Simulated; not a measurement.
Single-point calculation, with input and output: C₂H₅GeN

System: C₂H₅GeN, SMILES C#[C][GeH2][NH2].
Method: RKS B97M-V/cc-pVTZ-rifit.

Some settings of this run were made unusual or wrong on purpose. The geometry comes from this level: PBE0-D4/def2-TZVP. Figures and captions count atoms from 1; the log counts them from 0 in places.

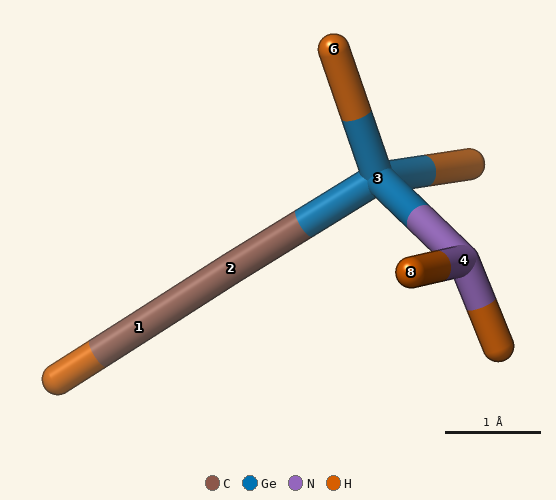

Figure 1. The structure (stick view, seen at a tilt; atoms are numbered from 1 in the order of the input). Sticks mark near contacts. Bond lengths as drawn: C–C 1.21 Å, C–Ge 1.91 Å, C–H 1.07 Å, Ge–H 1.53 Å, Ge–N 1.83 Å and H–N 1.01 Å.

Input file
```yaml
crystal:
  periodic: [false, false, false]
  atoms:
    - {symbol: C, position_ang: [-0.021052, 1.135381, -2.158224]}
    - {symbol: C, position_ang: [0.247091, 0.688245, -1.070476]}
    - {symbol: Ge, position_ang: [0.633408, -0.041815, 0.656602]}
    - {symbol: N, position_ang: [-0.723529, -1.084635, 1.317193]}
    - {symbol: H, position_ang: [-0.255048, 1.532096, -3.119591]}
    - {symbol: H, position_ang: [0.838257, 1.127079, 1.625860]}
    - {symbol: H, position_ang: [1.879201, -0.924223, 0.525859]}
    - {symbol: H, position_ang: [-1.589019, -0.580511, 1.456166]}
    - {symbol: H, position_ang: [-0.920609, -1.897916, 0.749511]}
basis:
  gaussian: {orbitals: cc-pVTZ-rifit, fitting: {mean_field: cc-pVTZ-jkfit}}
hamiltonian: {xc: {name: B97M-V}}
output: {forces: true}
```

Command:
```bash
dft run in.yaml --threads 2 --pin off --events-out ev --progress --plain --max-ram 4352MiB
```

Output
```
Functional definition: B97M-V
  name "B97M-V"
  cite "Mardirossian & Head-Gordon, J. Chem. Phys. 142, 074111 (2015) doi:10.1063/1.4907719"
  cite "Becke, J. Chem. Phys. 107, 8554 (1997) doi:10.1063/1.475007"
  cite "Vydrov & Van Voorhis, J. Chem. Phys. 133, 244103 (2010) doi:10.1063/1.3521275"
  # Of w^i u^j: cxij and so on, Table III.
  parameter cx00 = 1.000
  parameter cx01 = 1.308
  parameter cx02 = 1.901
  parameter cx10 = 0.416
  parameter cx11 = 3.070
  parameter css00 = 1.000
  parameter css02 = -1.855
  parameter css10 = -5.668
  parameter css32 = -20.497
  parameter css42 = -20.364
  parameter cos00 = 1.000
  parameter cos01 = 1.573
  parameter cos03 = -6.298
  parameter cos10 = 2.535
  parameter cos32 = -6.427
  parameter b = 6.0
  parameter c = 0.01
  gx(w, u) = cx00 + cx01*u + cx02*u^2 + (cx10 + cx11*u)*w
  gss(w, u) = css00 + css02*u^2 + css10*w + (css32*w^3 + css42*w^4)*u^2
  gos(w, u) = cos00 + cos01*u + cos03*u^3 + cos10*w + cos32*w^3*u^2
  exchange = spin_sum(e_x_unif_s*gx(b97_w, b97_u_x))
  correlation = spin_sum(e_c_pw_mod_same_spin*gss(b97_w, b97_u_same))
      + integral(e_c_pw_mod_opposite_spin*gos(b97_w_opposite, b97_u_opposite)) + vv10(b, c)
594 factors; integrals over basis functions are off by at most 7.6e0 eV
mean field evaluation 1: about -48857.0058 eV, gradient 5.1e1 eV
mean field evaluation 2: about -48851.5669 eV, gradient 6.8e1 eV
mean field evaluation 4: about -48861.8095 eV, gradient 9.9e0 eV
mean field evaluation 8: about -48862.0500 eV, gradient 5.6e-1 eV
mean field evaluation 16: about -48862.0502 eV, gradient 1.1e-4 eV
mean field -48862.05019030 eV, -1795.6472246064 hartree, gradient 1.3e-5 eV, S^2 0.000000; 0 other end points of the search recorded, 0 dependent functions left out
the calculation of the forces begins
reference -48862.05021685 eV, -1795.6472255822 hartree; 28, 28 occupied and 531, 531 virtual orbitals, 594 factors
Total energy: -48862.05021685 eV, -1795.6472255822 hartree
Atom 0 at    -0.021052     1.135381    -2.158224 Å, force     0.220295    -0.385051     0.926691 eV/Å
Atom 1 at     0.247091     0.688245    -1.070476 Å, force     0.069822    -0.121816     0.293145 eV/Å
Atom 2 at     0.633408    -0.041815     0.656602 Å, force    -2.614913    -0.444191    -1.646475 eV/Å
Atom 3 at    -0.723529    -1.084635     1.317193 Å, force     1.129897     1.003907    -0.802702 eV/Å
Atom 4 at    -0.255048     1.532096    -3.119591 Å, force     0.131206    -0.235092     0.562672 eV/Å
Atom 5 at     0.838257     1.127079     1.625860 Å, force     0.224624     0.168575     0.342404 eV/Å
Atom 6 at     1.879201    -0.924223     0.525859 Å, force     0.381129    -0.139756     0.177098 eV/Å
Atom 7 at    -1.589019    -0.580511     1.456166 Å, force     0.476891    -0.411971    -0.188573 eV/Å
Atom 8 at    -0.920609    -1.897916     0.749511 Å, force    -0.018951     0.565395     0.335739 eV/Å
Dipole moment:    -0.303670    -0.042360    -0.208323 e Å
```

Outcome

- outcome: converged
- total energy: −48862.0502 eV
- SCF solution under orbital rotations: stable
- largest force (length of the vector): 3.122 eV/Å
- dipole moment: 1.78 D
- hardware: 2 threads of Arm Neoverse V2, 23 GiB of memory available, shared host
- wall time: 27 s (CPU time 52 s)
- peak memory: 1.2 GiB

Diagnosis

This input holds a deliberate fault: basis. The program still converged, but the numbers can't be taken as results for the intended system.
